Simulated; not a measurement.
**RhGe (P2_13): from the listed cell to zero pressure**

Where does the pressure of RhGe (P2_13) vanish?

Program: an electronic-structure code. Level of theory: DFT PBE, scalar-relativistic, plane waves, PAW. These are calculated values, not measurements.

**Measured values to compare with.**

“Superconductivity and Magnetism in Noncentrosymmetric RhGe”, 2015, arxiv:1509.08249 reports, for a powder of RhGe at 300 K: lattice constant a 4.85954 ± 0.00002 Å.

The runs below are set against these values where they give the same quantity.

**1. The structure to begin with**

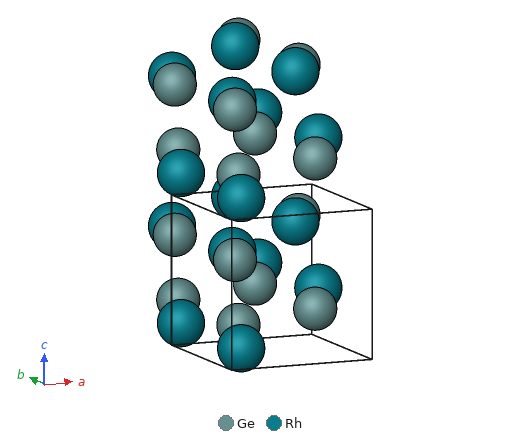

Start, viewed slightly off an axis; germanium teal, rhodium blue. 1×2×2 cells are drawn.

Coordinates:

```
Ge Rh
1.0
     4.90839    0.00000    0.00000
     0.00000    4.90839    0.00000
     0.00000    0.00000    4.90839
Ge Rh
4 4
Direct
  0.16628 0.33372 0.66628
  0.33372 0.66628 0.16628
  0.66628 0.16628 0.33372
  0.83372 0.83372 0.83372
  0.88221 0.61779 0.38221
  0.61779 0.38221 0.88221
  0.38221 0.88221 0.61779
  0.11779 0.11779 0.11779
```

The moments start at Rh 1.00 μB.

**2. First run, at the start cell**

input.yaml reads:

```yaml
crystal:
  lattice:
    - [4.90838903, 0.0, 0.0]
    - [0.0, 4.90838903, 0.0]
    - [0.0, 0.0, 4.90838903]
  atoms:
    - { symbol: Ge, position: [0.16628187, 0.33371813, 0.66628187] }
    - { symbol: Ge, position: [0.33371813, 0.66628187, 0.16628187] }
    - { symbol: Ge, position: [0.66628187, 0.16628187, 0.33371813] }
    - { symbol: Ge, position: [0.83371813, 0.83371813, 0.83371813] }
    - { symbol: Rh, position: [0.88220944, 0.61779056, 0.38220944], spin: 1.0 }
    - { symbol: Rh, position: [0.61779056, 0.38220944, 0.88220944], spin: 1.0 }
    - { symbol: Rh, position: [0.38220944, 0.88220944, 0.61779056], spin: 1.0 }
    - { symbol: Rh, position: [0.11779056, 0.11779056, 0.11779056], spin: 1.0 }
basis:
  ecutwfc: 420
  ecutrho_ratio: 4
kpoints:
  mp_grid: { grid: [8, 8, 8] }
hamiltonian:
  xc: pbe
scf:
  occupations: { method: gaussian, width: 0.05 }
output:
  forces: true
  stress: true
  eigenvalues: true
  populations: true
magnetization:
  spin_polarized: true
relax:
  f_tol: 0.01
  max_steps: 60
  cell: { stress_tol: 0.04 }
```

On the command line:

```
$ dft run input.yaml --threads 4 --pin off --max-ram 10240MiB --backend cpu --events-out ev --progress --plain --runs-dir out
```

The log of the run:

```text
Warning: RAYON_NUM_THREADS=4 ignored (pool sized by the plan → 4); use --threads N
Engine: dft, x86_64-unknown-linux-gnu
Pseudopotentials: kind: paw
Pseudopotential: Ge, paw, valence charge 14, recommended cutoff 420 eV (normal), Ge.paw
Pseudopotential: Rh, paw, valence charge 17, recommended cutoff 420 eV (normal), Rh.paw
Functional definition: PBE
  parameter kappa = 0.804
  parameter beta = 0.06672455060314922
  exchange = pbe_x(kappa = kappa, mu = beta*pi^2/3)
  correlation = pbe_c(beta = beta)
Crystal: 8 atoms, lattice volume = 118.254 Å³
Basis set: ecut = 420 eV, 2325 PW (Γ), exchange–correlation on 72×72×72 points (8 copies of the dense FFT grid, shifted against one another)
Bands: 77, of which v1, the nominal top of the filled ones, is band 62 counted from 1 (61 counted from 0)
Symmetry: 12 space group operations
Space group: P213 (ITA 198), of the structure as read, at distance tolerance 4.9e-5 Å
Magnetic group: BNS 198.9 (UNI 1511), of the structure as read, at distance tolerance 4.9e-5 Å
k-points: 45 of 512 (time reversal used)
Non-local potential: Ge, projectors of the file, l = 0: 2, l = 1: 2, l = 2: 3, l = 3: 1
Non-local potential: Rh, projectors of the file, l = 0: 3, l = 1: 2, l = 2: 2, l = 3: 1
PAW form: soft (Blöchl's): semilocal exchange-correlation on the pseudo side does not see the compensation charge
PAW one-centre angular grid: Ge, 590 points (default); XC on 64 Gauss nodes
PAW one-centre angular grid: Rh, 590 points (default); XC on 64 Gauss nodes
Initial density: superposition of atomic densities (chi_scale 0.1, normalization cell)
Starting moments: Σ|m| = 4 μB on 4 of 8 sites
Initial wavefunctions: pseudopotential atomic-orbital guess
Functional: x = pbe(κ = 0.804, μ = 0.2195149727645171), c = pbe(β = 0.06672455060314922)
SCF iter   1: F=—  HF=-42796.657401 eV  |F-HF|=—  |Δ(HF+E_count)|=         —  Δρ=4.90e-2 (↑4.90e-2 ↓2.86e-2)  dr2=5.75e0  dr2_m=3.88e-1  M=1.518 μB ∫|m|=2.130 μB  β_m=0.30  ethr=3.10e-3  ⟨swp⟩=5.8  Hψ=22809  notcnv=0  defer=10
Mixer restart at iter 1: flushing history
preconditioner: auto → Kerker (q_TF=auto, 2.750 Å⁻¹)  [metal: Δε(μ)=0.015 eV  Ē_g=17.503 eV  σ=0.050 eV  W_gap=0.17  n_scr=32 (ndim 8)  ℏωp=32.8 eV  f_vac=0.000  D(μ)=5.56/eV (n_scr^D=56)]
spin=Collinear: Kerker preconditioning applied to the charge; magnetization (m = ρ↑ − ρ↓) channel mixes plain (no charge-response kernel on spin).
SCF iter   2: F=—  HF=-42795.092769 eV  |F-HF|=—  |Δ(HF+E_count)|=    1.56e0  Δρ=3.38e-2 (↑3.38e-2 ↓1.91e-2)  dr2=1.98e0  dr2_m=3.05e-1  M=1.116 μB ∫|m|=1.807 μB  β_m=0.53  ethr=3.10e-3  ⟨swp⟩=2.0  Hψ=8627  notcnv=0  defer=695
SCF iter   3: F=—  HF=-42795.114980 eV  |F-HF|=—  |Δ(HF+E_count)|=   2.22e-2  Δρ=1.53e-2 (↑1.06e-2 ↓1.53e-2)  dr2=3.03e-1  dr2_m=1.25e-1  M=0.390 μB ∫|m|=1.006 μB  β_m=0.77  ethr=1.60e-3  ⟨swp⟩=2.0  Hψ=9358  notcnv=0  defer=695
SCF iter   4: F=—  HF=-42795.423315 eV  |F-HF|=—  |Δ(HF+E_count)|=   3.08e-1  Δρ=4.69e-3 (↑4.69e-3 ↓2.51e-3)  dr2=2.44e-2  dr2_m=9.18e-3  M=0.045 μB ∫|m|=0.262 μB  β_m=0.88  ethr=2.44e-4  ⟨swp⟩=2.4  Hψ=11775  notcnv=0  defer=738
SCF iter   5: F=—  HF=-42795.437437 eV  |F-HF|=—  |Δ(HF+E_count)|=         —  Δρ=1.13e-3 (↑8.41e-4 ↓1.13e-3)  dr2=3.84e-3  dr2_m=3.20e-4  M=-0.003 μB ∫|m|=0.022 μB  β_m=0.88  ethr=1.96e-5  ⟨swp⟩=2.1  Hψ=12238  notcnv=0  defer=738
Mixer restart at iter 5: flushing history
SCF iter   6: F=—  HF=-42795.440790 eV  |F-HF|=—  |Δ(HF+E_count)|=   3.35e-3  Δρ=4.20e-4 (↑4.20e-4 ↓3.59e-4)  dr2=3.03e-4  dr2_m=1.54e-5  M=-0.000 μB ∫|m|=0.007 μB  β_m=0.78  ethr=3.10e-6  ⟨swp⟩=2.0  Hψ=11119  notcnv=0  defer=738
SCF iter   7: F=—  HF=-42795.440254 eV  |F-HF|=—  |Δ(HF+E_count)|=   5.36e-4  Δρ=2.04e-4 (↑2.04e-4 ↓1.69e-4)  dr2=2.07e-4  dr2_m=5.50e-6  M=-0.000 μB ∫|m|=0.004 μB  β_m=0.78  ethr=2.45e-7  ⟨swp⟩=2.0  Hψ=10492  notcnv=0  defer=738
SCF iter   8: F=—  HF=-42795.440197 eV  |F-HF|=—  |Δ(HF+E_count)|=   5.71e-5  Δρ=6.40e-5 (↑6.40e-5 ↓5.98e-5)  dr2=1.83e-5  dr2_m=5.56e-7  M=-0.000 μB ∫|m|=0.001 μB  β_m=0.89  ethr=1.67e-7  ⟨swp⟩=2.1  Hψ=10813  notcnv=0  defer=738
SCF iter   9: F=—  HF=-42795.440196 eV  |F-HF|=—  |Δ(HF+E_count)|=   8.76e-7  Δρ=1.54e-5 (↑1.51e-5 ↓1.54e-5)  dr2=1.00e-6  dr2_m=3.94e-8  M=-0.000 μB ∫|m|=0.000 μB  β_m=0.95  ethr=1.48e-8  ⟨swp⟩=2.7  Hψ=10826  notcnv=0  defer=738
SCF iter  10: F=—  HF=-42795.440196 eV  |F-HF|=—  |Δ(HF+E_count)|=   6.91e-8  Δρ=3.35e-6 (↑3.35e-6 ↓3.24e-6)  dr2=4.61e-8  dr2_m=7.23e-10  M=-0.000 μB ∫|m|=0.000 μB  β_m=0.97  ethr=8.09e-10  ⟨swp⟩=2.2  Hψ=11054  notcnv=0  defer=738
SCF iter  11: F=-42795.440196 eV  HF=-42795.440196 eV  |F-HF|=2.33e-9  |Δ(HF+E_count)|=   2.17e-9  Δρ=9.34e-7 (↑9.34e-7 ↓9.12e-7)  dr2=5.01e-9  dr2_m=7.80e-13  M=-0.000 μB ∫|m|=0.000 μB  ethr=3.72e-11  ⟨swp⟩=6.7  Hψ=27408  notcnv=0
WARN: the starting moments were not kept: the SCF closed with an absolute magnetisation of 9.1e-7 μB, where they sum to 4 μB in size (4 sites). That is at most 0.1 of that sum. Measured as dr2_m measures the in/out step, that magnetisation stands 8.1e-14 eV from none, at or under the dr2_threshold of 1.0e-7 eV: it is no larger than a step whose dr2_m would equal this threshold. The system may hold no moment; this SCF shows only that its start led to no more than that. To try another start: raise the starting moments (crystal.atoms[].spin, magnetization.per_species, magnetization.initial_magnetization, or on a non-collinear deck that types none of these the spinor_matrix: blocks that start its atoms; where the total moment is fixed, keep their sum and leave initial_magnetization as it is; typed ones take the place of any that the run laid by itself, positive ones on a crystal's lanthanoids without a Hubbard term where scf.initial_density.shell_occupations: [] is typed) or, if the notice of its spin-set hold's release reads "site moments contracting" or "site moments show no strong build", lengthen the hold (scf.mixing.spin_hold: { on: { confirm: 4 } }). Each may lead to a state that holds a moment. A second SCF, from the converged charge density, with the starting moments and any scf.initial_density.shell_occupations laid on it anew, would have followed, and was not run: the deck does not ask for one (magnetization.retry_lost_moments is false, the default). To let it run, set magnetization.retry_lost_moments: true and run the deck again, where that key's refused combinations let it; where memory then withholds it, that run's warning says so.
SCF 1 converged in 11 iterations: F = -42795.440196 eV  dr2 = 5.01e-9
relax step   1: F+E_penalty+E_count = -42795.44019635 eV  Δ(F+E_penalty+E_count) = +0.000e0 eV  max|allowed force component| = 1.248e-1 eV/Å  Δτ_max = 0.0000 Å  P = +4.435 GPa  Ω = 118.254 Å³  (11 SCF iters, dr2 threshold 1.00e-7 eV, accepted)
[... from here on, the SCF cycles and remarks between the steps are left out ...]
relax step   2: F+E_penalty+E_count = -42795.46769453 eV  Δ(F+E_penalty+E_count) = -2.750e-2 eV  max|allowed force component| = 1.002e-2 eV/Å  Δτ_max = 0.0087 Å  P = -1.675 GPa  Ω = 122.553 Å³  energy of the carried Pulay correction = -2.192e-3 eV  (9 SCF iters, dr2 threshold 8.00e-7 eV, accepted)
relax step   3: F+E_penalty+E_count = -42795.47720051 eV  Δ(F+E_penalty+E_count) = -9.506e-3 eV  max|allowed force component| = 2.814e-2 eV/Å  Δτ_max = 0.0081 Å  P = -0.010 GPa  Ω = 121.108 Å³  energy of the carried Pulay correction = -1.464e-3 eV  (8 SCF iters, dr2 threshold 8.00e-7 eV, accepted)
relax step   4: F+E_penalty+E_count = -42795.48034867 eV  Δ(F+E_penalty+E_count) = -3.148e-3 eV  max|allowed force component| = 6.225e-3 eV/Å  Δτ_max = 0.0225 Å  P = -0.036 GPa  Ω = 120.453 Å³  energy of the carried Pulay correction = -1.131e-3 eV  (7 SCF iters, dr2 threshold 4.95e-8 eV, accepted)
relax step   5: F+E_penalty+E_count = -42795.48142731 eV  Δ(F+E_penalty+E_count) = -1.079e-3 eV  max|allowed force component| = 6.254e-3 eV/Å  Δτ_max = 0.0000 Å  P = -0.042 GPa  Ω = 120.453 Å³  stress off target by 4.16e-2 GPa  SCF on the basis re-selected at this cell (its energy is not comparable with the rows above)  (8 SCF iters)
relax step   6: F+E_penalty+E_count = -42795.48148886 eV  Δ(F+E_penalty+E_count) = -6.156e-5 eV  max|allowed force component| = 7.018e-4 eV/Å  Δτ_max = 0.0016 Å  P = +0.001 GPa  Ω = 120.390 Å³  energy of the carried Pulay correction = +3.067e-5 eV  (6 SCF iters, dr2 threshold 4.32e-9 eV, accepted)
relax step   7: F+E_penalty+E_count = -42795.48146393 eV  Δ(F+E_penalty+E_count) = +2.493e-5 eV  max|allowed force component| = 7.010e-4 eV/Å  Δτ_max = 0.0000 Å  P = +0.001 GPa  Ω = 120.390 Å³  stress off target by 5.57e-4 GPa  SCF on the basis re-selected at this cell (its energy is not comparable with the rows above)  (5 SCF iters)
basis re-selected at this cell: Δ(F+E_penalty+E_count) = +2.493e-5 eV, ΔP = +0.000 GPa vs the last step (what re-selecting the basis moved, of the pressure what is left beyond the Pulay correction that the steps carried, after the strain that the cell walked since its last selection, with what the two solves' SCF thresholds leave and, on support functions, any second-order correction that the steps lacked; it is no measure of the basis error at this ecutwfc). This SCF's stress stands 5.57e-4 GPa from its target on what of the cell is left free (relax.cell.stress_tol is 4.00e-2 GPa) and its largest allowed force component is 7.01e-4 eV/Å (relax.f_tol is 1.00e-2 eV/Å): within both
SCF converged after 5 iterations
Magnetization: 0.0000 μB (62.0000 up, 62.0000 down)
Absolute magnetization: 0.0000 μB (∫|ρ↑−ρ↓|, with the PAW one-centre terms)
Spin contamination: 0.0000 ħ² per cell (⟨S²⟩ above its minimum at these occupations)
Per-site moments (μB) at R_I (Å): [(-1.4453935940835756e-9, 1.0075586773971275), (-1.4453935628941005e-9, 1.0075586773971275), (-1.4453937367857612e-9, 1.0075586773971275), (-1.4453937608339864e-9, 1.0075586773971275), (2.1083190788475695e-9, 1.0075586773971275), (2.108318809310313e-9, 1.0075586773971275), (2.1083188079043796e-9, 1.0075586773971275), (2.1083186868597752e-9, 1.0075586773971275)]
Free energy (F): -42795.481464 eV
Harris-Foulkes:  -42795.481464 eV  (|F-HF|=4.37e-11)
Internal energy: -42795.479976 eV  (E = F + TS)
E sigma→0 (E₀):  -42795.480720 eV
Entropy (-TS):   -0.001488 eV (-0.186 meV/atom)
Fermi energy:    17.356377 eV
--- Per-component energies (eV) ---
  E_band       = -784.386473
  E_kinetic    = 2753.006787
  E_local      = -14938.752771  (includes V_loc(G=0)·N_el)
  E_nonlocal   = 3100.139569
  E_hartree    = 6012.665532
  E_xc         = -1193.573341
  E_vxc        = -1377.994532  (∫ρ·V_xc dr)
  E_paw        = -22433.952874  (= ΣΔE_a)
  E_vpaw       = -2346.121851  (= ΣTr[D̂ρ^β])
  E_aug_tail   = 0.004811  (compensation charges beyond the density's cutoff)
  E_ewald      = -16095.017689
  E_smearing   = -0.001488  (= −TS)
  E_closure    = 0.000000  (closes the sum)
  Σ components = -42795.481464   (vs F -42795.481464, Δ=0.00e0)
--- Forces (eV/Å), atoms counted from 1 ---
  atom   1  Ge    -0.00070101     0.00070101    -0.00070101
  atom   2  Ge     0.00070101    -0.00070101    -0.00070101
  atom   3  Ge    -0.00070101    -0.00070101     0.00070101
  atom   4  Ge     0.00070101     0.00070101     0.00070101
  atom   5  Rh     0.00009014    -0.00009014     0.00009014
  atom   6  Rh    -0.00009014     0.00009014     0.00009014
  atom   7  Rh     0.00009014     0.00009014    -0.00009014
  atom   8  Rh    -0.00009014    -0.00009014    -0.00009014
  max |Σ_I F_I| component: 1.31e-16 eV/Å
--- Stress (GPa, compression-positive) ---
        0.000557       0.000000       0.000000
        0.000000       0.000557       0.000000
        0.000000       0.000000       0.000557
  P = ⅓ Tr σ = 0.0006 GPa (0.006 kbar)
--- Band table (eV; the first three rows and the last of 90) ---
  k-point 0 ↑: bands = ["-61.0034", "-60.9872", "-60.9872", "-60.9872", "-28.9888", "-28.9888", "-28.9888", "-28.9720", "-28.9720", "-28.9720", "-28.9137", "-28.9076", "-28.9076", "-28.8775", "-28.8775", "-28.8775", "-7.5217", "-7.5217", "-7.5217", "-7.4984", "-7.4984", "-7.4984", "-7.4667", "-7.4667", "-7.4654", "-7.4654", "-7.4654", "-7.4408", "-7.4408", "-7.4343", "-7.4334", "-7.4334", "-7.4334", "-7.4187", "-7.4187", "-7.4187", "4.9475", "8.6983", "8.6983", "8.6983", "12.3716", "12.3716", "12.3716", "12.9891", "13.2717", "13.2717", "13.2717", "13.6801", "13.6801", "13.6801", "13.9284", "13.9284", "14.9324", "14.9324", "14.9324", "16.1747", "16.1747", "16.2608", "16.2608", "16.2608", "17.1567", "17.1567", "17.1567", "19.3890", "19.3890", "19.3890", "20.6840", "20.6840", "21.5780", "21.5780", "21.5780", "22.0875", "23.7638", "23.7638", "23.7638", "24.5412", "25.4444"]
[... 3 lines left out ...]
--- Relaxed structure (5 steps of the walk, 5 accepted, 2 SCFs on fresh bases) ---
  F+E_penalty+E_count = -42795.48146393 eV   max|allowed force component| = 7.010e-4 eV/Å   (the final SCF, on the basis selected at the relaxed cell)
  cell:  # Å, volume = 120.3899 Å³
    - [4.9377610458516425, -1.6049416203226963e-33, -1.79753461476142e-33]
    - [-1.5407439555097887e-33, 4.9377610458516425, -2.407412430484045e-34]
    - [-1.5407439555097887e-33, -2.407412430484045e-34, 4.9377610458516425]
  atoms:
    - { symbol: Ge, position: [0.16504668827811805, 0.33495331172188186, 0.6650466882781181] }
    - { symbol: Ge, position: [0.33495331172188186, 0.6650466882781181, 0.16504668827811805] }
    - { symbol: Ge, position: [0.6650466882781181, 0.16504668827811805, 0.33495331172188186] }
    - { symbol: Ge, position: [0.8349533117218818, 0.8349533117218818, 0.8349533117218818] }
    - { symbol: Rh, position: [0.879448335542782, 0.6205516644572178, 0.37944833554278196] }
    - { symbol: Rh, position: [0.6205516644572178, 0.37944833554278196, 0.879448335542782] }
    - { symbol: Rh, position: [0.37944833554278196, 0.879448335542782, 0.6205516644572178] }
    - { symbol: Rh, position: [0.1205516644572179, 0.1205516644572179, 0.1205516644572179] }
--- Löwdin populations: 8 sites ---
  site symbol       q [e]    m [muB]
     0     Ge     14.0430    -0.0000
     1     Ge     14.0430    -0.0000
     2     Ge     14.0430    -0.0000
     3     Ge     14.0430    -0.0000
     4     Rh     16.8405     0.0000
     5     Rh     16.8405     0.0000
     6     Rh     16.8405     0.0000
     7     Rh     16.8405     0.0000
  spilling = 0.003757 (of n_electrons = 124.000000)
```

It took 2.9 min on 4 threads of Intel Xeon Platinum 8375C at 2.90GHz (Ice Lake), shared host; peak memory 0.95 GiB.

Relaxation path:

| step | energy from step 1 (meV/atom) | largest force component (eV/Å) | pressure (GPa) | volume (Å³/atom) |
| --- | --- | --- | --- | --- |
| 1 | 0.0 | 0.125 | 4.43 | 14.782 |
| 2 | -3.4 | 0.010 | -1.68 | 15.319 |
| 3 | -4.6 | 0.028 | -0.01 | 15.139 |
| 4 | -5.0 | 0.006 | -0.04 | 15.057 |
| 5 | -5.2 | 0.006 | -0.04 | 15.057 |
| 6 | -5.2 | 0.001 | 0.00 | 15.049 |
| 7 | -5.2 | 0.001 | 0.00 | 15.049 |

Step 1 is the start. Step 5 repeats a cell on a basis chosen anew, so the energy can jump there without a move. Step 7 repeats the geometry before it on a plane-wave basis chosen anew for the final cell, which leaves the energy as it was. The run keeps the 12 symmetry operations that it found, so it can't reach a distortion that breaks them.

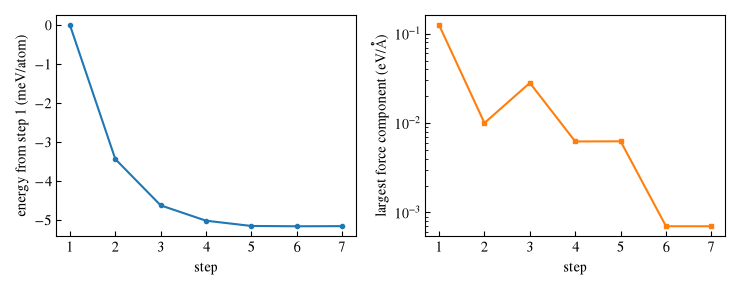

Energy and largest force along the relaxation.

Result: volume 15.049 Å³/atom, pressure 0.00 GPa, metallic, no moment left.

**3. Outcome**

```
         quantity                                                                      value
           volume                                                             15.049 Å³/atom
         pressure                                                                   0.00 GPa
conventional cell  a = 4.938 Å, b = 4.938 Å, c = 4.938 Å, α = 90.00°, β = 90.00°, γ = 90.00°
  gap on the mesh                                                               none (metal)
```

The volume went from 14.78 to 15.05 Å³/atom (+1.8 %), where 0.00 GPa is left. Against the measured lattice constant a of RhGe, 4.85954 Å (300 K; powder; “Superconductivity and Magnetism in Noncentrosymmetric RhGe”, 2015, arxiv:1509.08249), the calculated 4.938 Å is off by +1.6 %. The calculation has no thermal expansion or zero-point motion. A run loses the moments it was seeded with; other starts can end magnetic.
